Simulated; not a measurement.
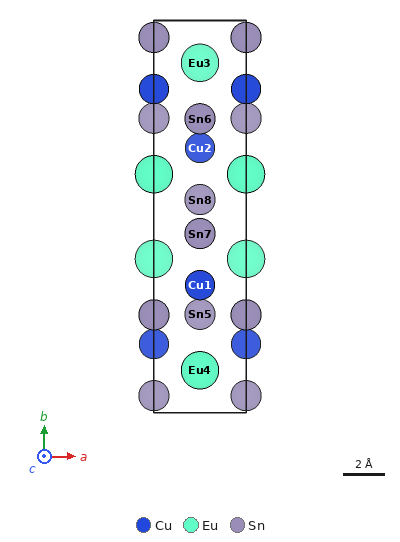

**Figure 1.** The input geometry (spheres-only view of the cell 2 times as large as that of the calculation, set on its symmetry axes, along the c axis; atoms are numbered from 1 in the order of the input). An atom can appear more than once, as a periodic image.

**Single-point calculation of EuCuSn₂ (part 1 of 2)**

EuCuSn₂ (Cmcm, 8 atoms in the cell), computed with DFT PBEsol, scalar-relativistic, plane waves, PAW, spin-polarised.

The structure derives from a Materials Project entry. Figures and captions count atoms from 1; the log counts them from 0 in places.

Input:
```yaml
crystal:
  lattice:
    - [2.26578946, -9.64215259, 0.0]
    - [2.26578946, 9.64215259, 0.0]
    - [0.0, 0.0, 4.52500329]
  atoms:
    - { symbol: Cu, position: [0.174887155, 0.825112845, 0.75] }
    - { symbol: Cu, position: [0.825112845, 0.174887155, 0.25] }
    - { symbol: Eu, position: [0.60793767, 0.39206233, 0.25], spin: 7.0 }
    - { symbol: Eu, position: [0.39206233, 0.60793767, 0.75], spin: 7.0 }
    - { symbol: Sn, position: [0.24932, 0.75068, 0.25] }
    - { symbol: Sn, position: [0.75068, 0.24932, 0.75] }
    - { symbol: Sn, position: [0.04332241, 0.95667759, 0.75] }
    - { symbol: Sn, position: [0.95667759, 0.04332241, 0.25] }
basis:
  ecutwfc: 420
kpoints:
  mp_grid: { grid: [4, 4, 4] }
hamiltonian:
  xc: pbesol
scf:
  occupations: { method: gaussian, width: 0.1 }
  lower_state_search: "off"
output:
  forces: true
  stress: true
  eigenvalues: true
  populations: true
  hubbard: { sites: [{ species: Eu, l: f }] }
magnetization:
  spin_polarized: true
```

Machine: 8 threads of Intel Xeon (Granite Rapids), 32 GiB of memory available, shared host.

Command:
```bash
dft run input.yaml --threads 8 --pin off --max-ram 14336MiB --backend cpu --events-out ev --progress --plain --runs-dir out
```

Output:
```
basis.fft_grid_basis auto: the FFT boxes are laid along the combinations [[1, 1, 0], [0, 1, 0], [0, 0, 1]] of the cell's own vectors, 4.532, 9.905 and 4.525 Å long. The dense box has 32×72×32 points. Along the cell's own vectors, as sized, it would have 72×72×32, 2.25 times as many. Of the 8 symmetry operations that the crystal satisfies within crystal.symmetry.tolerance (time reversal apart; of a slab, those that keep its plane) the dense box along the cell's own vectors carries 8, and the one as laid loses 4 of those. basis.fft_grid_basis: typed keeps the cell's own vectors: state it where this run's energies or levels are differenced outside the engine with another run's, or held beside a run that keeps those vectors.
Eu: projections on atomic orbitals take those of the free atom [Kr 4d10] 4f7 5s2 5p6 5d0 6s2, of charge +0.00 (hamiltonian.pseudopotentials.projection_atoms); the dataset's partial waves leave at most 1.0e-3 of an orbital's norm unspanned inside its sphere
Engine: dft, x86_64-unknown-linux-gnu
Pseudopotentials: kind: paw
Pseudopotential: Cu, paw, valence charge 19, recommended cutoff 420 eV (normal), Cu.paw
Pseudopotential: Eu, paw, valence charge 17, recommended cutoff 420 eV (normal), Eu.paw
Pseudopotential: Sn, paw, valence charge 14, recommended cutoff 420 eV (normal), Sn.paw
Functional definition: PBEsol
  exchange = pbesol_x
  correlation = pbesol_c
Crystal: 8 atoms, lattice volume = 197.716 Å³
Basis set: ecut = 420 eV, 3865 PW (Γ), FFT grids on a1+a2, a2, a3, exchange–correlation on 64×144×64 points (8 copies of the dense FFT grid, shifted against one another)
Bands: 86, of which v1, the nominal top of the filled ones, is band 64 counted from 1 (63 counted from 0)
Symmetry: 8 space group operations
Space group: Cmcm (ITA 63), of the structure as read, at distance tolerance 5.8e-5 Å
Magnetic group: BNS 63.457 (UNI 555), of the structure as read, at distance tolerance 5.8e-5 Å
k-points: 21 of 64
Non-local potential: Cu, projectors of the file, l = 0: 3, l = 1: 2, l = 2: 3, l = 3: 1
Non-local potential: Eu, projectors of the file, l = 0: 3, l = 1: 2, l = 2: 2, l = 3: 3
Non-local potential: Sn, projectors of the file, l = 0: 2, l = 1: 2, l = 2: 2, l = 3: 2
PAW form: soft (Blöchl's): semilocal exchange-correlation on the pseudo side does not see the compensation charge
PAW frozen core: Cu, regenerated for the run's functional, and the local potential with it (the file was generated under x = pbe(κ = 0.804, μ = 0.2195149727645171), c = pbe(β = 0.06672455060314922))
PAW frozen core: Eu, regenerated for the run's functional, and the local potential with it (the file was generated under x = pbe(κ = 0.804, μ = 0.2195149727645171), c = pbe(β = 0.06672455060314922))
PAW frozen core: Sn, regenerated for the run's functional, and the local potential with it (the file was generated under x = pbe(κ = 0.804, μ = 0.2195149727645171), c = pbe(β = 0.06672455060314922))
PAW one-centre angular grid: Cu, 590 points (default); XC on 64 Gauss nodes
PAW one-centre angular grid: Eu, 590 points (default); XC on 64 Gauss nodes
PAW one-centre angular grid: Sn, 590 points (default); XC on 64 Gauss nodes
Initial density: superposition of atomic densities (chi_scale 0.1, normalization cell)
Starting moments: Σ|m| = 14 μB on 2 of 8 sites
Initial wavefunctions: pseudopotential atomic-orbital guess
Functional: x = pbesol(κ = 0.804, μ = 0.12345679012345678), c = pbesol(β = 0.046)
SCF iter   1: F=—  HF=-54310.126745 eV  |F-HF|=—  |Δ(HF+E_count)|=         —  Δρ=2.32e-1 (↑2.32e-1 ↓1.77e-1)  dr2=7.50e1  dr2_m=5.67e1  M=14.485 μB ∫|m|=15.131 μB  β_m=1.00  ethr=3.10e-3  ⟨swp⟩=6.4  Hψ=13866  notcnv=0  defer=2
preconditioner: auto → Kerker (q_TF=auto, 2.538 Å⁻¹)  [metal: Δε(μ)=0.020 eV  Ē_g=13.627 eV  σ=0.100 eV  W_gap=0.11  n_scr=48 (ndim 8)  ℏωp=27.4 eV  f_vac=0.000  D(μ)=3.75/eV (n_scr^D=18)]
spin=Collinear: Kerker preconditioning applied to the charge; magnetization (m = ρ↑ − ρ↓) channel mixes plain (no charge-response kernel on spin).
SCF iter   2: F=—  HF=-54296.498434 eV  |F-HF|=—  |Δ(HF+E_count)|=    1.36e1  Δρ=5.16e-2 (↑5.16e-2 ↓4.67e-2)  dr2=9.21e0  dr2_m=5.10e-1  M=13.683 μB ∫|m|=14.039 μB  β_m=0.30  ethr=3.10e-3  ⟨swp⟩=3.9  Hψ=9906  notcnv=0  defer=389
SCF iter   3: F=—  HF=-54301.817088 eV  |F-HF|=—  |Δ(HF+E_count)|=    5.32e0  Δρ=3.42e-2 (↑3.42e-2 ↓1.20e-2)  dr2=1.37e0  dr2_m=8.28e-1  M=14.051 μB ∫|m|=14.391 μB  β_m=1.00  ethr=3.10e-3  ⟨swp⟩=2.7  Hψ=7461  notcnv=0  defer=401
SCF iter   4: F=—  HF=-54304.352771 eV  |F-HF|=—  |Δ(HF+E_count)|=    2.54e0  Δρ=1.12e-2 (↑1.12e-2 ↓7.03e-3)  dr2=5.10e-1  dr2_m=3.03e-2  M=13.888 μB ∫|m|=14.166 μB  β_m=1.00  ethr=1.07e-3  ⟨swp⟩=3.0  Hψ=5817  notcnv=0  defer=403
SCF iter   5: F=—  HF=-54307.256086 eV  |F-HF|=—  |Δ(HF+E_count)|=    2.90e0  Δρ=2.84e-2 (↑2.84e-2 ↓4.19e-3)  dr2=1.51e0  dr2_m=3.99e-1  M=13.389 μB ∫|m|=13.592 μB  β_m=0.30  ethr=3.99e-4  ⟨swp⟩=3.5  Hψ=8606  notcnv=0  defer=436
SCF iter   6: F=—  HF=-54308.669715 eV  |F-HF|=—  |Δ(HF+E_count)|=    1.41e0  Δρ=2.81e-2 (↑2.81e-2 ↓6.93e-3)  dr2=1.91e0  dr2_m=2.74e-1  M=14.051 μB ∫|m|=14.314 μB  β_m=1.00  ethr=3.99e-4  ⟨swp⟩=3.7  Hψ=8628  notcnv=0  defer=390
SCF iter   7: F=—  HF=-54308.963961 eV  |F-HF|=—  |Δ(HF+E_count)|=   2.94e-1  Δρ=1.06e-2 (↑1.06e-2 ↓6.87e-3)  dr2=4.10e-1  dr2_m=4.00e-2  M=13.678 μB ∫|m|=13.888 μB  β_m=0.30  ethr=3.99e-4  ⟨swp⟩=4.0  Hψ=9275  notcnv=0  defer=444
SCF iter   8: F=—  HF=-54309.162215 eV  |F-HF|=—  |Δ(HF+E_count)|=   1.98e-1  Δρ=4.12e-3 (↑4.12e-3 ↓3.66e-3)  dr2=9.51e-2  dr2_m=2.92e-3  M=13.796 μB ∫|m|=14.029 μB  β_m=1.00  ethr=3.20e-4  ⟨swp⟩=2.6  Hψ=4160  notcnv=0  defer=444
SCF iter   9: F=—  HF=-54309.275857 eV  |F-HF|=—  |Δ(HF+E_count)|=   1.14e-1  Δρ=1.79e-3 (↑1.79e-3 ↓1.03e-3)  dr2=1.59e-2  dr2_m=7.89e-4  M=13.799 μB ∫|m|=14.037 μB  β_m=1.00  ethr=7.43e-5  ⟨swp⟩=2.5  Hψ=5039  notcnv=0  defer=444
SCF iter  10: F=—  HF=-54309.331438 eV  |F-HF|=—  |Δ(HF+E_count)|=   5.56e-2  Δρ=2.56e-3 (↑2.56e-3 ↓1.12e-3)  dr2=1.93e-2  dr2_m=1.95e-3  M=13.814 μB ∫|m|=14.056 μB  β_m=1.00  ethr=1.24e-5  ⟨swp⟩=2.1  Hψ=5702  notcnv=0  defer=444
SCF iter  11: F=—  HF=-54309.357603 eV  |F-HF|=—  |Δ(HF+E_count)|=   2.62e-2  Δρ=2.41e-3 (↑2.41e-3 ↓9.98e-4)  dr2=1.78e-2  dr2_m=1.80e-3  M=13.814 μB ∫|m|=14.057 μB  β_m=1.00  ethr=1.24e-5  ⟨swp⟩=2.0  Hψ=5102  notcnv=0  defer=447
SCF iter  12: F=—  HF=-54309.366211 eV  |F-HF|=—  |Δ(HF+E_count)|=   8.61e-3  Δρ=2.07e-3 (↑2.07e-3 ↓2.30e-4)  dr2=7.63e-3  dr2_m=2.22e-3  M=13.763 μB ∫|m|=13.997 μB  β_m=0.30  ethr=1.24e-5  ⟨swp⟩=2.5  Hψ=4400  notcnv=0  defer=447
SCF iter  13: F=—  HF=-54309.369453 eV  |F-HF|=—  |Δ(HF+E_count)|=   3.24e-3  Δρ=2.99e-4 (↑2.99e-4 ↓2.24e-4)  dr2=2.26e-4  dr2_m=3.79e-5  M=13.783 μB ∫|m|=14.021 μB  β_m=1.00  ethr=5.96e-6  ⟨swp⟩=1.9  Hψ=3838  notcnv=0  defer=447
SCF iter  14: F=—  HF=-54309.371783 eV  |F-HF|=—  |Δ(HF+E_count)|=   2.33e-3  Δρ=3.84e-4 (↑3.84e-4 ↓1.35e-4)  dr2=3.03e-4  dr2_m=6.73e-5  M=13.790 μB ∫|m|=14.030 μB  β_m=1.00  ethr=1.77e-7  ⟨swp⟩=2.1  Hψ=5398  notcnv=0  defer=447
SCF iter  15: F=—  HF=-54309.372796 eV  |F-HF|=—  |Δ(HF+E_count)|=   1.01e-3  Δρ=1.70e-4 (↑1.70e-4 ↓8.30e-5)  dr2=5.74e-5  dr2_m=1.66e-5  M=13.785 μB ∫|m|=14.024 μB  β_m=0.30  ethr=1.77e-7  ⟨swp⟩=2.0  Hψ=5032  notcnv=0  defer=447
Mixer restart at iter 15: flushing history
spin-set hold released at iteration 15 (settled: charge residual and site-moment steps within their bounds): the magnetisation degrees of freedom join the quasi-Newton model from the next iteration; the mixer history was flushed
SCF iter  16: F=—  HF=-54309.373431 eV  |F-HF|=—  |Δ(HF+E_count)|=   6.34e-4  Δρ=1.47e-4 (↑1.47e-4 ↓7.13e-5)  dr2=7.92e-5  dr2_m=5.99e-6  M=13.788 μB ∫|m|=14.028 μB  β_m=0.65  ethr=4.48e-8  ⟨swp⟩=2.0  Hψ=5416  notcnv=0  defer=447
SCF iter  17: F=—  HF=-54309.373911 eV  |F-HF|=—  |Δ(HF+E_count)|=   4.80e-4  Δρ=5.73e-4 (↑5.73e-4 ↓5.20e-5)  dr2=5.73e-4  dr2_m=1.68e-4  M=13.780 μB ∫|m|=14.018 μB  β_m=0.57  ethr=4.48e-8  ⟨swp⟩=2.0  Hψ=5518  notcnv=0  defer=447
SCF iter  18: F=—  HF=-54309.373939 eV  |F-HF|=—  |Δ(HF+E_count)|=   2.79e-5  Δρ=1.19e-4 (↑1.19e-4 ↓5.48e-5)  dr2=2.79e-5  dr2_m=7.60e-6  M=13.785 μB ∫|m|=14.024 μB  β_m=0.51  ethr=4.48e-8  ⟨swp⟩=2.0  Hψ=5517  notcnv=0  defer=447
SCF iter  19: F=—  HF=-54309.373936 eV  |F-HF|=—  |Δ(HF+E_count)|=   2.85e-6  Δρ=9.11e-5 (↑9.11e-5 ↓2.74e-5)  dr2=1.48e-5  dr2_m=4.75e-6  M=13.785 μB ∫|m|=14.024 μB  β_m=0.66  ethr=2.18e-8  ⟨swp⟩=2.0  Hψ=5270  notcnv=0  defer=447
SCF iter  20: F=—  HF=-54309.373935 eV  |F-HF|=—  |Δ(HF+E_count)|=   7.09e-7  Δρ=1.77e-5 (↑1.77e-5 ↓1.07e-5)  dr2=1.56e-6  dr2_m=8.46e-8  M=13.786 μB ∫|m|=14.025 μB  β_m=0.79  ethr=1.15e-8  ⟨swp⟩=1.0  Hψ=3166  notcnv=0  defer=447
SCF iter  21: F=—  HF=-54309.373935 eV  |F-HF|=—  |Δ(HF+E_count)|=   8.28e-8  Δρ=9.17e-6 (↑9.17e-6 ↓4.88e-6)  dr2=3.92e-7  dr2_m=2.76e-8  M=13.786 μB ∫|m|=14.025 μB  β_m=0.89  ethr=1.22e-9  ⟨swp⟩=1.4  Hψ=3193  notcnv=0  defer=447
SCF iter  22: F=-54309.373935 eV  HF=-54309.373935 eV  |F-HF|=4.47e-8  |Δ(HF+E_count)|=   4.32e-8  Δρ=2.28e-6 (↑2.28e-6 ↓2.20e-6)  dr2=5.46e-8  dr2_m=1.76e-10  M=13.786 μB ∫|m|=14.025 μB  ethr=7.81e-11  ⟨swp⟩=11.3  Hψ=19468  notcnv=0
SCF 1 converged in 22 iterations: F = -54309.373935 eV  dr2 = 5.46e-8
  greatest PAW one-centre occupation: 1.000 electrons in one spin orbital (limit 2), on the Cu atom at site 1 (counted from 0), in its partial waves of l = 0
```

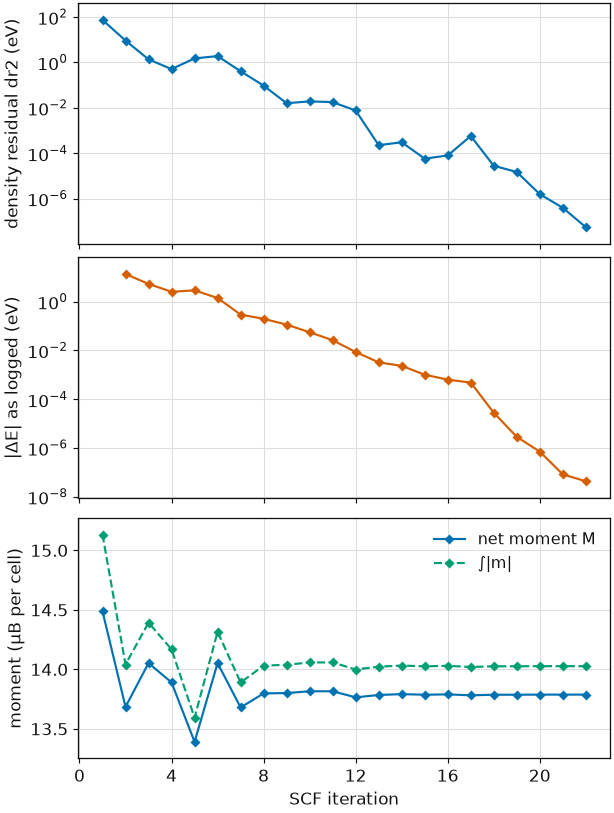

**Figure 2.** Convergence of the self-consistent field: density residual dr2, size of the energy change and magnetic moment against the SCF iteration. The residual falls unevenly and jumps up by a factor of two or more 2 times on the way down. The net moment goes from 14.5 to 13.8 μB per cell.

```
SCF converged after 22 iterations
Magnetization: 13.7862 μB (70.8931 up, 57.1069 down)
Absolute magnetization: 14.0285 μB (∫|ρ↑−ρ↓|, with the PAW one-centre terms)
Spin contamination: 0.0939 ħ² per cell (⟨S²⟩ above its minimum at these occupations)
Per-site moments (μB) at R_I (Å): [(-0.007230349737620378, 1.0465680610724124), (-0.0072303497376208364, 1.0465680610724124), (6.7883927678677605, 1.4173071450914643), (6.788392767867759, 1.4173071450914643), (-0.01325654747193388, 1.1052572291595484), (-0.013256547471934454, 1.1052572291595484), (-0.009925071910127554, 1.0465680610724124), (-0.009925071910127203, 1.0465680610724124)]
Free energy (F): -54309.373935 eV
Harris-Foulkes:  -54309.373935 eV  (|F-HF|=4.47e-8)
Internal energy: -54309.351544 eV  (E = F + TS)
E sigma→0 (E₀):  -54309.362739 eV
Entropy (-TS):   -0.022391 eV (-2.799 meV/atom)
Fermi energy:    11.637036 eV
```

Run time: the PBEsol single point behind this (8 atoms in its input) took 7 s (wall time) on 8 threads of Intel Xeon 6975P-C (Granite Rapids). The machine was shared, so the time is rough. The program was a development build.
